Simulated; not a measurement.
**Geometry relaxation, with input and output: LiSn$_{4}$S$_{8}$ (part 1 of 3)**

The run: geometry relaxation of LiSn$_{4}$S$_{8}$ (defect cell, 13 atoms in the cell). Method and program: DFT PBE, scalar-relativistic, plane waves, PAW, spin-polarised.

The structure derives from a Materials Project entry. It belongs to a series of runs on one base structure; here: Li interstitial, charge +0, atoms relaxed. Figures and captions count atoms from 1; the log counts them from 0 in places.

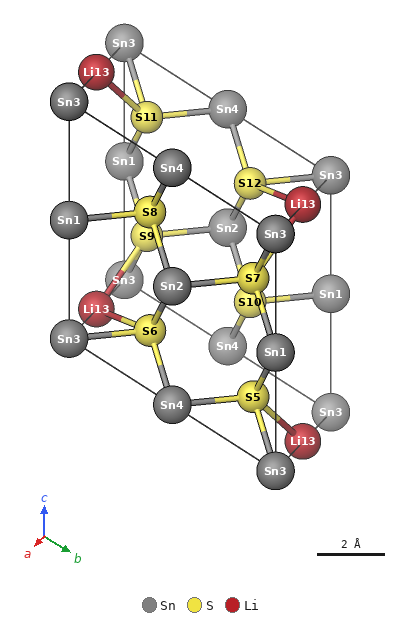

Figure 1. The structure as given in the input (ball-and-stick view of the cell of the calculation, seen slightly off an axis; atoms are numbered from 1 in the order of the input). An atom can appear more than once, as a periodic image. Near neighbours in the periodic cell (some may lie outside the picture): Sn has 6 S at 2.60 Å; S has 1 Li at 2.79 to 2.98 Å and 3 Sn at 2.60 Å; S has 3 Sn at 2.60 Å; Li has 6 S at 2.79 to 2.98 Å.

## Results in brief

```tsv
quantity	value
outcome	converged
electrons treated	107
free energy	−31524.0620 eV
Fermi energy	6.058 eV
gap on the k-point mesh	none (metallic)
net moment of the cell	0.00 μB
integrated absolute moment	0.00 μB
final volume	324.34 Å³
largest force (length of the vector) at the end	0.015 eV/Å
hardware	4 threads of Arm Neoverse V1, 24 GiB of memory available, shared host
wall time	82 s (CPU time 5.3 min)
peak memory	1 GiB
```

## Notes

The program warns: some starting moments were not kept. The k-point mesh is coarse for a cell of this size, so the results may not be converged.

## Input
```yaml
crystal:
  lattice:
    - [0.0, 0.0, -6.8276762004]
    - [7.406249828, 0.0, 0.0]
    - [-3.703124914, -6.4140004978, 0.0]
  atoms:
    - { symbol: Sn, position: [0.0, 0.0, 0.5] }
    - { symbol: Sn, position: [0.0, 0.5, 0.5] }
    - { symbol: Sn, position: [0.0, 0.0, 0.0] }
    - { symbol: Sn, position: [0.0, 0.5, 0.0] }
    - { symbol: S, position: [0.7835500132, 0.8333333333, 0.1666666667] }
    - { symbol: S, position: [0.7835500132, 0.3333333333, 0.1666666667] }
    - { symbol: S, position: [0.7835500132, 0.8333333333, 0.6666666667] }
    - { symbol: S, position: [0.7835500132, 0.3333333333, 0.6666666667] }
    - { symbol: S, position: [0.2164499868, 0.1666666667, 0.3333333333] }
    - { symbol: S, position: [0.2164499868, 0.6666666667, 0.3333333333] }
    - { symbol: S, position: [0.2164499868, 0.1666666667, 0.8333333333] }
    - { symbol: S, position: [0.2164499868, 0.6666666667, 0.8333333333] }
    - { symbol: Li, position: [0.4854976921, -0.0056297445, -0.0059018698], spin: 1.0 }
basis:
  ecutwfc: 420
  xc_grid: 2
kpoints:
  mp_grid: { grid: [2, 2, 2], shift: [0.0, 0.0, 0.0] }
hamiltonian:
  xc: pbe
scf:
  occupations: { method: gaussian, width: 0.02 }
output:
  forces: true
  stress: false
  eigenvalues: true
  populations: true
  write_density: true
  write_potential: true
  elf: true
  volumetric_format: npy
magnetization:
  spin_polarized: true
relax:
  adjacent_minimum: "off"
  f_tol: 0.02
  max_steps: 60
```

Command:
```bash
dft run input.yaml --threads 4 --pin off --max-ram 10240MiB --backend cpu --events-out ev --progress --plain --runs-dir out
```

## Output
```
Engine: dft, aarch64-unknown-linux-gnu
Pseudopotentials: kind: paw
Pseudopotential: Sn, paw, valence charge 14, recommended cutoff 420 eV (normal), Sn.paw
Pseudopotential: S, paw, valence charge 6, recommended cutoff 420 eV (normal), S.paw
Pseudopotential: Li, paw, valence charge 3, recommended cutoff 420 eV (normal), Li.paw
Functional definition: PBE
  parameter kappa = 0.804
  parameter beta = 0.06672455060314922
  exchange = pbe_x(kappa = kappa, mu = beta*pi^2/3)
  correlation = pbe_c(beta = beta)
Crystal: 13 atoms, lattice volume = 324.340 Å³
Basis set: ecut = 420 eV, 6347 PW (Γ), exchange–correlation on 96×100×100 points (8 copies of the dense FFT grid, shifted against one another)
Bands: 67, of which v1, the nominal top of the filled ones, is band 54 counted from 1 (53 counted from 0)
Symmetry: 1 space group operations
Space group: P1 (ITA 1), of the structure as read, at distance tolerance 6.9e-5 Å
Magnetic group: BNS 1.1 (UNI 1), of the structure as read, at distance tolerance 6.9e-5 Å
k-points: 8
Non-local potential: Sn, projectors of the file, l = 0: 2, l = 1: 2, l = 2: 2, l = 3: 2
Non-local potential: S, projectors of the file, l = 0: 2, l = 1: 2, l = 2: 2
Non-local potential: Li, projectors of the file, l = 0: 3, l = 1: 2, l = 2: 1
PAW form: soft (Blöchl's): semilocal exchange-correlation on the pseudo side does not see the compensation charge
PAW one-centre angular grid: Sn, 590 points (default); XC on 64 Gauss nodes
PAW one-centre angular grid: S, 110 points (default); XC on 64 Gauss nodes
PAW one-centre angular grid: Li, 110 points (default); XC on 64 Gauss nodes
Initial density: superposition of atomic densities (chi_scale 0.1, normalization cell, long waves kept (reshape's long-wave potential 0.08 eV rms))
Starting moments: Σ|m| = 1 μB on 1 of 13 sites
Initial wavefunctions: pseudopotential atomic-orbital guess
Functional: x = pbe(κ = 0.804, μ = 0.2195149727645171), c = pbe(β = 0.06672455060314922)
SCF iter   1: F=—  HF=-31525.479503 eV  |F-HF|=—  |Δ(HF+E_count)|=         —  Δρ=3.29e-2 (↑3.03e-2 ↓3.29e-2)  dr2=8.60e0  dr2_m=1.91e0  M=0.059 μB ∫|m|=0.122 μB  β_m=0.30  ethr=3.10e-3  ⟨swp⟩=7.3  Hψ=4490  notcnv=0  defer=9
preconditioner: auto → Resta (q_TF=auto, 2.268 Å⁻¹)  ε∞=3.0  [insulator: Δε(μ)=0.025 eV  Ē_g=14.986 eV  σ=0.020 eV  W_gap=0.61  n_scr=70 (ndim 8)  ℏωp=21.1 eV  f_vac=0.086  D(μ)=6.91/eV (n_scr^D=46)  ε∞_Penn≈3.0]
spin=Collinear: Resta preconditioning applied to the charge; magnetization (m = ρ↑ − ρ↓) channel mixes plain (no charge-response kernel on spin).
SCF iter   2: F=—  HF=-31524.125745 eV  |F-HF|=—  |Δ(HF+E_count)|=    1.35e0  Δρ=2.26e-2 (↑2.05e-2 ↓2.26e-2)  dr2=2.68e0  dr2_m=9.49e-1  M=0.113 μB ∫|m|=0.143 μB  β_m=0.30  ethr=3.10e-3  ⟨swp⟩=2.9  Hψ=1838  notcnv=0  defer=144
SCF iter   3: F=—  HF=-31523.733590 eV  |F-HF|=—  |Δ(HF+E_count)|=   3.92e-1  Δρ=1.41e-2 (↑1.31e-2 ↓1.41e-2)  dr2=2.31e-1  dr2_m=4.74e-1  M=0.140 μB ∫|m|=0.155 μB  β_m=0.30  ethr=2.50e-3  ⟨swp⟩=2.6  Hψ=1477  notcnv=0  defer=144
SCF iter   4: F=—  HF=-31523.841833 eV  |F-HF|=—  |Δ(HF+E_count)|=   1.08e-1  Δρ=9.08e-3 (↑8.89e-3 ↓9.08e-3)  dr2=1.51e-2  dr2_m=2.36e-1  M=0.130 μB ∫|m|=0.142 μB  β_m=0.30  ethr=2.15e-4  ⟨swp⟩=2.5  Hψ=2177  notcnv=0  defer=144
SCF iter   5: F=—  HF=-31523.898534 eV  |F-HF|=—  |Δ(HF+E_count)|=   5.67e-2  Δρ=6.37e-3 (↑6.30e-3 ↓6.37e-3)  dr2=5.34e-3  dr2_m=1.18e-1  M=0.126 μB ∫|m|=0.136 μB  β_m=0.30  ethr=1.41e-5  ⟨swp⟩=2.0  Hψ=1666  notcnv=0  defer=144
SCF iter   6: F=—  HF=-31523.927905 eV  |F-HF|=—  |Δ(HF+E_count)|=   2.94e-2  Δρ=4.46e-3 (↑4.46e-3 ↓4.45e-3)  dr2=4.51e-4  dr2_m=5.89e-2  M=0.122 μB ∫|m|=0.131 μB  β_m=0.30  ethr=4.99e-6  ⟨swp⟩=2.0  Hψ=1844  notcnv=0  defer=144
Mixer restart at iter 6: flushing history
spin-set hold released at iteration 6 (site moments contracting): the magnetisation degrees of freedom join the quasi-Newton model from the next iteration; the mixer history was flushed
SCF iter   7: F=—  HF=-31523.941819 eV  |F-HF|=—  |Δ(HF+E_count)|=   1.39e-2  Δρ=3.15e-3 (↑3.15e-3 ↓3.14e-3)  dr2=2.65e-4  dr2_m=2.94e-2  M=0.120 μB ∫|m|=0.128 μB  β_m=0.65  ethr=4.21e-7  ⟨swp⟩=2.0  Hψ=1757  notcnv=0  defer=144
SCF iter   8: F=—  HF=-31523.956319 eV  |F-HF|=—  |Δ(HF+E_count)|=   1.45e-2  Δρ=4.82e-5 (↑4.45e-5 ↓4.82e-5)  dr2=1.32e-5  dr2_m=4.50e-6  M=0.111 μB ∫|m|=0.117 μB  β_m=0.82  ethr=2.48e-7  ⟨swp⟩=2.2  Hψ=1811  notcnv=0  defer=144
SCF iter   9: F=—  HF=-31523.956366 eV  |F-HF|=—  |Δ(HF+E_count)|=   4.74e-5  Δρ=2.24e-5 (↑2.24e-5 ↓2.16e-5)  dr2=4.67e-6  dr2_m=9.30e-7  M=0.107 μB ∫|m|=0.114 μB  β_m=0.91  ethr=9.35e-9  ⟨swp⟩=20.4  Hψ=10469  notcnv=0
SCF iter  10: F=—  HF=-31523.956376 eV  |F-HF|=—  |Δ(HF+E_count)|=   1.03e-5  Δρ=1.91e-5 (↑1.44e-5 ↓1.91e-5)  dr2=4.21e-6  dr2_m=4.51e-7  M=0.104 μB ∫|m|=0.110 μB  β_m=0.85  ethr=4.36e-9  ⟨swp⟩=12.4  Hψ=8206  notcnv=0
SCF iter  11: F=—  HF=-31523.956378 eV  |F-HF|=—  |Δ(HF+E_count)|=   1.26e-6  Δρ=1.11e-5 (↑1.11e-5 ↓1.06e-5)  dr2=1.92e-7  dr2_m=3.32e-7  M=0.101 μB ∫|m|=0.107 μB  β_m=0.92  ethr=3.93e-9  ⟨swp⟩=11.7  Hψ=7815  notcnv=0
SCF iter  12: F=—  HF=-31523.956379 eV  |F-HF|=—  |Δ(HF+E_count)|=   1.60e-6  Δρ=9.04e-6 (↑9.04e-6 ↓8.18e-6)  dr2=3.87e-7  dr2_m=1.93e-7  M=0.096 μB ∫|m|=0.102 μB  β_m=0.92  ethr=1.79e-10  ⟨swp⟩=10.9  Hψ=7742  notcnv=0
SCF iter  13: F=—  HF=-31523.956380 eV  |F-HF|=—  |Δ(HF+E_count)|=   8.46e-7  Δρ=6.92e-6 (↑6.83e-6 ↓6.92e-6)  dr2=2.29e-7  dr2_m=1.22e-7  M=0.092 μB ∫|m|=0.097 μB  β_m=0.96  ethr=1.79e-10  ⟨swp⟩=10.8  Hψ=7719  notcnv=0
SCF iter  14: F=—  HF=-31523.956381 eV  |F-HF|=—  |Δ(HF+E_count)|=   1.04e-6  Δρ=5.79e-6 (↑5.36e-6 ↓5.79e-6)  dr2=2.29e-7  dr2_m=7.53e-8  M=0.085 μB ∫|m|=0.090 μB  β_m=0.97  ethr=1.79e-10  ⟨swp⟩=10.7  Hψ=7648  notcnv=0
SCF iter  15: F=—  HF=-31523.956382 eV  |F-HF|=—  |Δ(HF+E_count)|=   9.66e-7  Δρ=4.44e-6 (↑4.44e-6 ↓4.12e-6)  dr2=8.09e-9  dr2_m=5.35e-8  M=0.073 μB ∫|m|=0.077 μB  β_m=0.99  ethr=1.79e-10  ⟨swp⟩=11.0  Hψ=7927  notcnv=0
SCF iter  16: F=—  HF=-31523.956382 eV  |F-HF|=—  |Δ(HF+E_count)|=   4.12e-7  Δρ=3.33e-6 (↑3.30e-6 ↓3.33e-6)  dr2=5.34e-9  dr2_m=3.20e-8  M=0.068 μB ∫|m|=0.072 μB  β_m=0.99  ethr=7.56e-12  ⟨swp⟩=9.4  Hψ=6629  notcnv=0
SCF iter  17: F=—  HF=-31523.956383 eV  |F-HF|=—  |Δ(HF+E_count)|=   4.93e-7  Δρ=2.53e-6 (↑2.53e-6 ↓2.36e-6)  dr2=1.03e-8  dr2_m=1.67e-8  M=0.059 μB ∫|m|=0.062 μB  β_m=1.00  ethr=4.99e-12  ⟨swp⟩=10.8  Hψ=7724  notcnv=0
SCF iter  18: F=-31523.956383 eV  HF=-31523.956383 eV  |F-HF|=4.67e-9  |Δ(HF+E_count)|=   4.56e-7  Δρ=1.14e-6 (↑1.14e-6 ↓1.09e-6)  dr2=1.16e-8  dr2_m=2.50e-9  M=0.045 μB ∫|m|=0.047 μB  ethr=4.99e-12  ⟨swp⟩=11.5  Hψ=7942  notcnv=0
SCF 1 converged in 18 iterations: F = -31523.956383 eV  dr2 = 1.16e-8
  greatest PAW one-centre occupation: 1.000 electrons in one spin orbital (limit 2), on the Li atom at site 12 (counted from 0), in its partial waves of l = 0
relax step   1: F+E_penalty+E_count = -31523.95638341 eV  Δ(F+E_penalty+E_count) = +0.000e0 eV  max|allowed force component| = 4.683e-1 eV/Å  Δτ_max = 0.0000 Å  (18 SCF iters, dr2 threshold 1.00e-5 eV, accepted)
Initial density: handed on by an earlier stage of this run
Starting moments: Σ|m| = 1 μB on 1 of 13 sites; this step starts from the density that it was given
Initial wavefunctions: those handed on with the density
iter 1 solved again at ethr=1.73e-4 eV; its pass at ethr=3.10e-3 eV (dr2=1.85e-1 eV) is discarded
SCF iter   1: F=—  HF=-31523.826239 eV  |F-HF|=—  |Δ(HF+E_count)|=         —  Δρ=5.68e-3 (↑5.29e-3 ↓5.68e-3)  dr2=1.87e-1  dr2_m=7.11e-2  M=0.034 μB ∫|m|=0.064 μB  β_m=0.30  ethr=1.73e-4  ⟨swp⟩=1.4  Hψ=3954  notcnv=0  defer=144
preconditioner: auto → Kerker (q_TF=auto, 2.268 Å⁻¹)  [metal: Δε(μ)=0.001 eV  Ē_g=15.266 eV  σ=0.020 eV  W_gap=0.03  n_scr=70 (ndim 8)  ℏωp=21.1 eV  f_vac=0.102  D(μ)=14.87/eV (n_scr^D=132)]
spin=Collinear: Kerker preconditioning applied to the charge; magnetization (m = ρ↑ − ρ↓) channel mixes plain (no charge-response kernel on spin).
SCF iter   2: F=—  HF=-31523.910915 eV  |F-HF|=—  |Δ(HF+E_count)|=   8.47e-2  Δρ=4.23e-3 (↑3.92e-3 ↓4.23e-3)  dr2=1.12e-1  dr2_m=3.95e-2  M=0.035 μB ∫|m|=0.058 μB  β_m=0.65  ethr=1.73e-4  ⟨swp⟩=2.0  Hψ=1122  notcnv=0  defer=144
SCF iter   3: F=—  HF=-31523.984282 eV  |F-HF|=—  |Δ(HF+E_count)|=   7.34e-2  Δρ=3.70e-4 (↑3.67e-4 ↓3.70e-4)  dr2=8.96e-3  dr2_m=1.49e-5  M=0.036 μB ∫|m|=0.039 μB  β_m=0.76  ethr=1.05e-4  ⟨swp⟩=2.2  Hψ=1868  notcnv=0  defer=144
SCF iter   4: F=—  HF=-31523.984748 eV  |F-HF|=—  |Δ(HF+E_count)|=   4.66e-4  Δρ=2.66e-4 (↑2.52e-4 ↓2.66e-4)  dr2=2.43e-3  dr2_m=7.93e-5  M=0.037 μB ∫|m|=0.040 μB  β_m=0.88  ethr=8.38e-6  ⟨swp⟩=2.0  Hψ=1136  notcnv=0  defer=144
SCF iter   5: F=—  HF=-31523.984552 eV  |F-HF|=—  |Δ(HF+E_count)|=   1.96e-4  Δρ=6.98e-5 (↑6.81e-5 ↓6.98e-5)  dr2=2.00e-4  dr2_m=3.48e-7  M=0.037 μB ∫|m|=0.039 μB  β_m=0.94  ethr=2.27e-6  ⟨swp⟩=2.0  Hψ=1786  notcnv=0  defer=144
SCF iter   6: F=—  HF=-31523.984568 eV  |F-HF|=—  |Δ(HF+E_count)|=   1.56e-5  Δρ=3.33e-5 (↑3.33e-5 ↓3.20e-5)  dr2=3.59e-5  dr2_m=4.53e-8  M=0.038 μB ∫|m|=0.040 μB  β_m=0.97  ethr=1.87e-7  ⟨swp⟩=2.0  Hψ=1793  notcnv=0  defer=144
SCF iter   7: F=-31523.984566 eV  HF=-31523.984573 eV  |F-HF|=6.76e-6  |Δ(HF+E_count)|=   4.62e-6  Δρ=2.02e-5 (↑2.02e-5 ↓1.90e-5)  dr2=1.29e-5  dr2_m=1.04e-8  M=0.038 μB ∫|m|=0.040 μB  ethr=1.28e-8  ⟨swp⟩=18.7  Hψ=10606  notcnv=0
the starting moments were not kept: the SCF closed with an absolute magnetisation of 4.0e-2 μB, where they sum to 1 μB in size (1 site). That is at most 0.1 of that sum.
SCF 2 converged in 7 iterations: F = -31523.984566 eV  dr2 = 1.29e-5
[... from here on the iterations of each SCF are left out, up to the last one ...]
  Residual-converged pass: ⟨swp⟩=1.0  Hψ=1136  notcnv=0  max |occ|·‖R‖ = 7.0e-9 eV (tolerance 1.0e-8 eV)  dr2=1.29e-5  dr2_m=1.04e-8  dr2_onsite=3.83e-6  max |Δocc| = 8.3e-10
relax step   2: F+E_penalty+E_count = -31523.98456591 eV  Δ(F+E_penalty+E_count) = -2.818e-2 eV  max|allowed force component| = 4.668e-1 eV/Å  Δτ_max = 0.1120 Å  (7 SCF iters, dr2 threshold 1.37e-5 eV, accepted)
preconditioner: auto → Kerker (q_TF=auto, 2.268 Å⁻¹)  [metal: Δε(μ)=0.001 eV  Ē_g=15.408 eV  σ=0.020 eV  W_gap=0.02  n_scr=70 (ndim 8)  ℏωp=21.1 eV  f_vac=0.112  D(μ)=13.62/eV (n_scr^D=130)]
spin=Collinear: Kerker preconditioning applied to the charge; magnetization (m = ρ↑ − ρ↓) channel mixes plain (no charge-response kernel on spin).
the starting moments were not kept: the SCF closed with an absolute magnetisation of 3.6e-2 μB, where they sum to 1 μB in size (1 site). That is at most 0.1 of that sum.
SCF 3 converged in 7 iterations: F = -31524.047718 eV  dr2 = 2.94e-6
relax step   3: F+E_penalty+E_count = -31524.04771765 eV  Δ(F+E_penalty+E_count) = -6.315e-2 eV  max|allowed force component| = 1.070e-1 eV/Å  Δτ_max = 0.0611 Å  (7 SCF iters, dr2 threshold 1.36e-5 eV, accepted)
preconditioner: auto → Kerker (q_TF=auto, 2.268 Å⁻¹)  [metal: Δε(μ)=0.005 eV  Ē_g=15.394 eV  σ=0.020 eV  W_gap=0.13  n_scr=70 (ndim 8)  ℏωp=21.1 eV  f_vac=0.112  D(μ)=16.82/eV (n_scr^D=150)]
spin=Collinear: Kerker preconditioning applied to the charge; magnetization (m = ρ↑ − ρ↓) channel mixes plain (no charge-response kernel on spin).
the starting moments were not kept: the SCF closed with an absolute magnetisation of 5.9e-3 μB, where they sum to 1 μB in size (1 site). That is at most 0.1 of that sum.
SCF 4 converged in 15 iterations: F = -31524.052638 eV  dr2 = 1.74e-9
```
